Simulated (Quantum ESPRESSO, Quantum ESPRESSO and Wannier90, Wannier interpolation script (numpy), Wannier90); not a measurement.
## MnS: anisotropy of the anomalous Hall effect

Aim: see how the Hall vector of MnS follows the direction of the moments.

Method: PBE with U = 4 eV on Mn, plane waves, spinors with spin–orbit coupling; Wannier interpolation, in Quantum ESPRESSO and Wannier90.

The database entry behind the starting cell differs from later determinations by our own check (an axis about 0.2 % short against later determinations), so it need not match the best structure at ambient conditions.

### Step 1. The structure

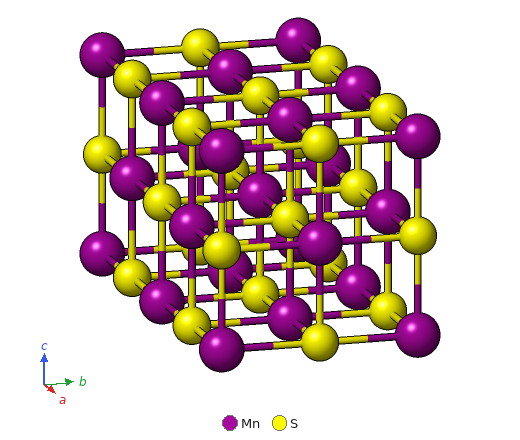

Start, viewed slightly off an axis; manganese purple, sulfur yellow. 2×1×1 cells are drawn. This picture shows the conventional cell, with its axes. Some periodic images of atoms are drawn too.

The cell is taken from the Crystallography Open Database. 

### Step 2. SCF on spinors, Quantum ESPRESSO

Anomalous and spin Hall currents need spin–orbit coupling here, so the states are spinors from the start. The run fixes the density and the energy scale for the windows of the Wannier step. With the coupling on, the direction of the moments lowers the symmetry and decides which components may be finite.

Starting order: parallel moments, majority spin along (0.00, 0.00, 1.00).

Input file scf.in:

```
&control
  calculation = 'scf', prefix = 'w', outdir = './tmp', pseudo_dir = './pseudo'
/
&system
  ibrav = 0, nat = 2, ntyp = 2
  ecutwfc = 82
  occupations = 'smearing', smearing = 'fd', degauss = 0.003675
  nbnd = 31
  noncolin = .true., lspinorb = .true.
  starting_magnetization(1) = 0.450, angle1(1) = 0.0000, angle2(1) = 0.0000
/
&electrons
  conv_thr = 1e-09, mixing_beta = 0.4, mixing_mode = 'plain', electron_maxstep = 100
/
CELL_PARAMETERS angstrom
 0.00000000 2.60450000 2.60450000
 2.60450000 0.00000000 2.60450000
 2.60450000 2.60450000 0.00000000
ATOMIC_SPECIES
 Mn 1.0 Mn.upf
 S 1.0 S.upf
ATOMIC_POSITIONS crystal
 Mn 0.00000000 0.00000000 0.00000000
 S 0.50000000 0.50000000 0.50000000
K_POINTS automatic
 7 7 7 0 0 0
HUBBARD ortho-atomic
 U Mn-3d 4.0
```

On the command line:

```
$ OMP_NUM_THREADS=1 mpirun -n 4 pw.x -nk 4 -in scf.in > scf.out
```

The program printed:

```text
[excerpt: banner, timings and solver notes left out]
Program PWSCF v.7.5 starts
     bravais-lattice index     =            0
     lattice parameter (alat)  =       6.9605  a.u.
     unit-cell volume          =     238.4513 (a.u.)^3
     number of atoms/cell      =            2
     number of atomic types    =            2
     number of electrons       =        21.00
     number of Kohn-Sham states=           31
[...]
Note: The following floating-point exceptions are signalling: IEEE_UNDERFLOW_FLAG
Note: The following floating-point exceptions are signalling: IEEE_UNDERFLOW_FLAG
Note: The following floating-point exceptions are signalling: IEEE_UNDERFLOW_FLAG
Note: The following floating-point exceptions are signalling: IEEE_UNDERFLOW_FLAG
Note: The following floating-point exceptions are signalling: IEEE_UNDERFLOW_FLAG
Note: The following floating-point exceptions are signalling: IEEE_UNDERFLOW_FLAG
[key lines of the parts left out:]
total magnetization       =    -0.00    -0.00     5.00 Bohr mag/cell
!    total energy              =    -239.90794577 Ry
the Fermi energy is    10.7155 ev
convergence has been achieved in  12 iterations
```

The job ended after 59 s (4 MPI ranks of Arm Neoverse V1, shared host; 3.9 min of CPU time).

This step gave:

```yaml
fermi_energy: 10.72 eV
magnetization: 0, 0, 5 μB
absolute_magnetization: 5 μB
```

The run ends ferromagnetic, in the typed pattern.

### Step 3. Non-self-consistent run

This interface needs every point of a uniform mesh, without symmetry, and many empty states for the outer window.

Input file nscf.in:

```
&control
  calculation = 'nscf', prefix = 'w', outdir = './tmp', pseudo_dir = './pseudo', verbosity = 'low'
/
&system
  ibrav = 0, nat = 2, ntyp = 2
  ecutwfc = 82
  occupations = 'smearing', smearing = 'fd', degauss = 0.003675
  nbnd = 40
  noncolin = .true., lspinorb = .true.
  starting_magnetization(1) = 0.450, angle1(1) = 0.0000, angle2(1) = 0.0000
  nosym = .true., noinv = .true.
/
&electrons
  conv_thr = 1e-09, mixing_beta = 0.4, mixing_mode = 'plain', electron_maxstep = 100, diago_full_acc = .true.
/
CELL_PARAMETERS angstrom
 0.00000000 2.60450000 2.60450000
 2.60450000 0.00000000 2.60450000
 2.60450000 2.60450000 0.00000000
ATOMIC_SPECIES
 Mn 1.0 Mn.upf
 S 1.0 S.upf
ATOMIC_POSITIONS crystal
 Mn 0.00000000 0.00000000 0.00000000
 S 0.50000000 0.50000000 0.50000000
K_POINTS crystal
125
 0.0000000000 0.0000000000 0.0000000000 0.00800000
 0.0000000000 0.0000000000 0.2000000000 0.00800000
 0.0000000000 0.0000000000 0.4000000000 0.00800000
 ... (the rest of the uniform mesh)
HUBBARD ortho-atomic
 U Mn-3d 4.0
```

On the command line:

```
$ OMP_NUM_THREADS=1 mpirun -n 4 pw.x -nk 4 -in nscf.in > nscf.out
```

The program printed:

```text
[excerpt: banner, timings and solver notes left out]
[banner, memory and clock lines left out]
     bravais-lattice index     =            0
     lattice parameter (alat)  =       6.9605  a.u.
     unit-cell volume          =     238.4513 (a.u.)^3
     number of atoms/cell      =            2
     number of atomic types    =            2
     number of electrons       =        21.00
     number of Kohn-Sham states=           40
     kinetic-energy cutoff     =      82.0000  Ry
     charge density cutoff     =     328.0000  Ry
[...]
Hubbard U routines
Note: The following floating-point exceptions are signalling: IEEE_UNDERFLOW_FLAG
Note: The following floating-point exceptions are signalling: IEEE_UNDERFLOW_FLAG
Note: The following floating-point exceptions are signalling: IEEE_UNDERFLOW_FLAG
Note: The following floating-point exceptions are signalling: IEEE_UNDERFLOW_FLAG
Note: The following floating-point exceptions are signalling: IEEE_UNDERFLOW_FLAG
Note: The following floating-point exceptions are signalling: IEEE_UNDERFLOW_FLAG
Note: The following floating-point exceptions are signalling: IEEE_UNDERFLOW_FLAG
[key lines of the parts left out:]
the Fermi energy is    10.7115 ev
```

Run time: 2.5 min. Hardware: 4 MPI ranks.

### Step 4. The interface to Wannier90

Overlaps between neighbouring points give spreads and the position operator; the spin matrices serve the spin current.

Input file pw2wan.in:

```
&inputpp
  outdir = './tmp', prefix = 'w', seedname = 'w'
  write_mmn = .true., write_amn = .true., write_spn = .true., spn_formatted = .true.
/
```

On the command line:

```
$ OMP_NUM_THREADS=1 mpirun -n 4 pw2wannier90.x -in pw2wan.in > pw2wannier90.out
```

The program printed:

```text
[excerpt: banner, timings and solver notes left out]
[banner, memory and clock lines left out]
     Reading nscf_save data
     ./tmp/w.save/
     IMPORTANT: XC functional enforced from input :
     Exchange-correlation= PBE
                           (   1   4   3   4   0   0   0)
     Any further DFT definition will be discarded
     Please, verify this is what you really want
     Reading collected, re-writing distributed wavefunctions
      Spin CASE ( non-collinear )
  Wannier mode is: standalone
  -----------------
  *** Reading nnkp
  -----------------
[...]
0.000000    0.000000    0.000000  2  1  1    1.000000
[... cut ...]
  *** Compute  A projections
  Number of local k points =      125
  AMN calculated
  ---------------
  *** Compute  M
  ---------------
  Number of local k points =      125
  MMN calculated
  ------------------
  *** Compute  Spin
  ------------------
  Number of local k points =      125
  SPIN calculated
  *** Orbital terms are not computed
  *** SHC terms are not computed
  ----------------
  *** Write bands
  ----------------
  *** Plot info is not printed
  *** Parity info is not printed
  ------------
  *** Stop pp
  ------------
     Internal routines:
     Internal routines:
```

It took 33 s on 4 MPI ranks.

### Step 5. Wannier90

The subspace is chosen for smoothness across the zone with the frozen states kept; with no localisation steps the functions are the projections of the trial orbitals on that subspace.

Input file w.win:

```
num_wann = 20
num_bands = 32
exclude_bands = 1-8
dis_win_max = 22.34
dis_froz_max = 14.24
dis_num_iter = 40
dis_conv_tol = 1e-7
dis_mix_ratio = 0.8
num_iter = 0
conv_tol = 1e-6
conv_window = 4
num_print_cycles = 50
guiding_centres = true
spinors = true
spn_formatted = true
write_u_matrices = true
begin projections
f=0.000000,0.000000,0.000000:s;d
f=0.500000,0.500000,0.500000:s;p
end projections
begin unit_cell_cart
ang
 0.00000000 2.60450000 2.60450000
 2.60450000 0.00000000 2.60450000
 2.60450000 2.60450000 0.00000000
end unit_cell_cart
begin atoms_frac
Mn 0.00000000 0.00000000 0.00000000
S 0.50000000 0.50000000 0.50000000
end atoms_frac
mp_grid = 5 5 5
begin kpoints
 0.0000000000 0.0000000000 0.0000000000
 0.0000000000 0.0000000000 0.2000000000
 0.0000000000 0.0000000000 0.4000000000
 ... (the rest of the uniform mesh)
end kpoints
```

On the command line:

```
$ OMP_NUM_THREADS=1 mpirun -n 4 wannier90.x w > wannier90.out
```

The program printed:

```text
[excerpt: banners, tables of k-points and intermediate centres left out]
                                    SYSTEM
                                    ------
                              Lattice Vectors (Ang)
                    a_1     0.000000   2.604500   2.604500
                    a_2     2.604500   0.000000   2.604500
                    a_3     2.604500   2.604500   0.000000
                   Unit Cell Volume:      35.33484  (Ang^3)
                        Reciprocal-Space Vectors (Ang^-1)
                    b_1    -1.206217   1.206217   1.206217
[...]
 All done: wannier90 exiting
```

Read from the output:

- gauge-invariant spread: 25.04 Å²
- diagonal spread: 18.75 Å²
- off-diagonal spread: 9.647 Å²
- total spread: 53.43 Å²

Interpolated by postw90 (geninterp) along a path through the zone, the model misses the run's bands near the Fermi energy by 65 meV r.m.s. (408 meV at most).

### Step 6. Sums over the zone

The Berry curvature peaks sharply where spin–orbit coupling splits states near the Fermi energy, so the sum is repeated on finer meshes, and a temperature smooths the occupation step.

A script takes Wannier90's subspace and gauge as they are, with no iterations of its own, and reads the exact spin matrices. Pairs of states closer than 0.02 eV are damped in the spin and orbital sums (the key broadening serves the optics alone). Meshes are rounded to multiples of the Wannier mesh, and the results are averaged over the point group, which imposes its zeros and equalities. Vectors are given as (σ_yz, σ_zx, σ_xy). The axis is that of the majority spin, which the programs print as a positive magnetization (up less down electrons); the magnetic moment of electrons points against their spin, so papers that count along it give the other sign.

Input file berry.in:

```
seed = w
model = wannier90
reduce_mesh = true
fermi_energy = 10.67351
temperature = 200
threads = 4
moments = -0.000 -0.000 4.509  -0.000 -0.000 0.115
meshes = 35 35 35  70 70 70  105 105 105
outer_window = -4.21 22.34
frozen_window = -4.21 14.24
broadening = 0.05
plane = -0.0 -0.5 -0.5  0 1 0  0 0 1
plane_points = 61
filled_bands = 13
```

On the command line:

```
$ python berry.py berry.in
```

The program printed:

```text
Wannier interpolation of Berry-phase quantities

 bands 32, functions 20, k-points 125 (5 5 5), neighbours 8
 states in the outer window: 27 to 31; frozen: 17 to 20
 subspace: Omega_I = 25.0411 A^2 [...]; least singular value of the projections 9.84e-02; [...]; share on the trial orbitals 0.9578
 total spread 51.8416 A^2
   n      centre (A)                     spread (A^2)
   1   -1.3543    0.0000    0.0000    22.4744
   2    0.0521   -0.0521   -0.0521     5.1923
   3    0.0000    0.0000    0.0000     0.5907
   4    0.0000    0.0000    0.0000     1.0074
   5    0.0000    0.0000    0.0000     0.5899
   6    0.0000    0.0000    0.0000     1.1818
[...]
sums are averaged over 16 operations of the point group (8 with time reversal)
 model ready after 1 s

 anomalous Hall conductivity at the Fermi level (S/cm)
   mesh            T = 0: yz          zx          xy    |  T: yz          zx          xy       seconds   points summed
   35   35   35          0.0         0.0         0.0  |         0.0         0.0         0.0       9.5     42875
   70   70   70          0.0         0.0         4.5  |         0.0         0.0         4.6       6.7     30500
  105  105  105          0.0         0.0         4.0  |         0.0         0.0         4.0      19.8     90750
 mesh 35 35 35: spin Hall z:xy x:yz y:zx       1.1      -1.8      -1.8; orbital    -142.1    -142.1    -141.7; Nernst   0.000   0.000   0.000
 mesh 70 70 70: spin Hall z:xy x:yz y:zx      -0.9      -1.9      -1.8; orbital    -142.3    -141.6    -141.5; Nernst   0.000   0.000  -0.002
 mesh 105 105 105: spin Hall z:xy x:yz y:zx      -0.6      -1.9      -1.8; orbital    -142.3    -141.6    -141.5; Nernst   0.000   0.000  -0.002
 largest part removed by the averaging on the shifted mesh 35 35 35 (noise of model and mesh): ahc 0, shc 0, ohc 0

 at the Fermi level, T = 200 K: states below 13.000, density of states 0.005 /eV a cell
 anomalous Nernst conductivity yz zx xy (A/(m K)):     0.000     0.000    -0.002
 plasma energies xx yy zz (eV):    0.325    0.325    0.330
 spin moment of the model (muB):    0.000    0.000    4.999
 orbital moment about the atoms (muB):   0.0000   0.0000   0.0061
 spin Hall conductivity ((hbar/e) S/cm); rows current, columns field
   x         0.0        0.0        0.0
             0.0        0.0       -1.9
             0.0        1.8        0.0
   y         0.0        0.0        1.9
             0.0        0.0        0.0
            -1.8        0.0        0.0
   z         0.0       -0.6        0.0
             0.6        0.0        0.0
             0.0        0.0        0.0
 orbital (atom-centred) Hall conductivity ((hbar/e) S/cm); rows current, columns field
   x         0.0        0.0        0.0
             0.0        0.0     -141.6
             0.0      141.5        0.0
   y         0.0        0.0      141.6
             0.0        0.0        0.0
          -141.5        0.0        0.0
   z         0.0     -142.3        0.0
           142.3        0.0        0.0
             0.0        0.0        0.0
[...]
curvature map on 61 x 61 points: largest |Omega| x y z (A^2)        0.0        1.5        1.8

 hybrid Wannier centres of the lowest 13 bands of the model
   normal  place   least direct gap (eV)   Chern number
   b1      0.0          2.631                  0
   b1      0.5          2.770                  0
   b2      0.0          2.631                  0
   b2      0.5          2.770                  0
   b3      0.0          2.633                  0
   b3      0.5          2.770                  0

 done after 45 s
```

Run time: 46 s. Hardware: 4 threads; peak memory 0.24 GiB.

The model misses the run's bands near the Fermi energy by more than 50 meV r.m.s. or 400 meV, so its sums are not taken as properties.

Numbers from this step:

```
least singular value of the projections            : 0.09838
miss along the path near the Fermi energy, r.m.s.  : 0.0648 eV
miss along the path near the Fermi energy, largest : 0.4078 eV
```

### Step 7. Self-consistent run, Quantum ESPRESSO

The moments are set along another axis, and the chain is run anew.

Starting order: parallel moments, majority spin along (0.58, 0.58, 0.58).

scf.in: that of step 2 with these lines changed.

```diff
@@ -9,3 +9,3 @@
   noncolin = .true., lspinorb = .true.
-  starting_magnetization(1) = 0.450, angle1(1) = 0.0000, angle2(1) = 0.0000
+  starting_magnetization(1) = 0.450, angle1(1) = 54.7356, angle2(1) = 45.0000
 /
```

On the command line:

```
$ OMP_NUM_THREADS=1 mpirun -n 4 pw.x -nk 4 -in scf.in > scf.out
```

The program printed:

```text
[excerpt: banner, timings and solver notes left out]
[banner, memory and clock lines left out]
     bravais-lattice index     =            0
     lattice parameter (alat)  =       6.9605  a.u.
     unit-cell volume          =     238.4513 (a.u.)^3
     number of atoms/cell      =            2
     number of atomic types    =            2
     number of electrons       =        21.00
[...]
Note: The following floating-point exceptions are signalling: IEEE_UNDERFLOW_FLAG
Note: The following floating-point exceptions are signalling: IEEE_UNDERFLOW_FLAG
Note: The following floating-point exceptions are signalling: IEEE_UNDERFLOW_FLAG
Note: The following floating-point exceptions are signalling: IEEE_UNDERFLOW_FLAG
Note: The following floating-point exceptions are signalling: IEEE_UNDERFLOW_FLAG
Note: The following floating-point exceptions are signalling: IEEE_UNDERFLOW_FLAG
[key lines of the parts left out:]
total magnetization       =     2.89     2.89     2.89 Bohr mag/cell
!    total energy              =    -239.90794576 Ry
the Fermi energy is    10.7155 ev
convergence has been achieved in  12 iterations
```

Run time: 64 s. Hardware: 4 MPI ranks; 4.2 min of CPU time.

Read from the output:

```
Fermi energy           : 10.72 eV
magnetization          : 2.89, 2.89, 2.89 μB
absolute magnetization : 5 μB
```

The run ends ferromagnetic, in the typed pattern.

[end of part 1 of 2]

[Logs and program files are shortened in this print: banners, set-up blocks, solver, clock and traceback lines can be left out without a mark of their own.]

[Logs are printed without paths, hosts, clocks, repeated set-up lines and the standing remarks that a program may print on its own settings, such as how far it seeks lower states.]

[Hosts, paths, dates, database ids (printed as entryN), source tags and the programs' standing remarks are cut or masked in the printed files.]

[Where a cell is said to come from a database of computed structures, the database is the Materials Project.]

[Lattice constants of own cells that a recipe calls measured were typed without a cited source.]
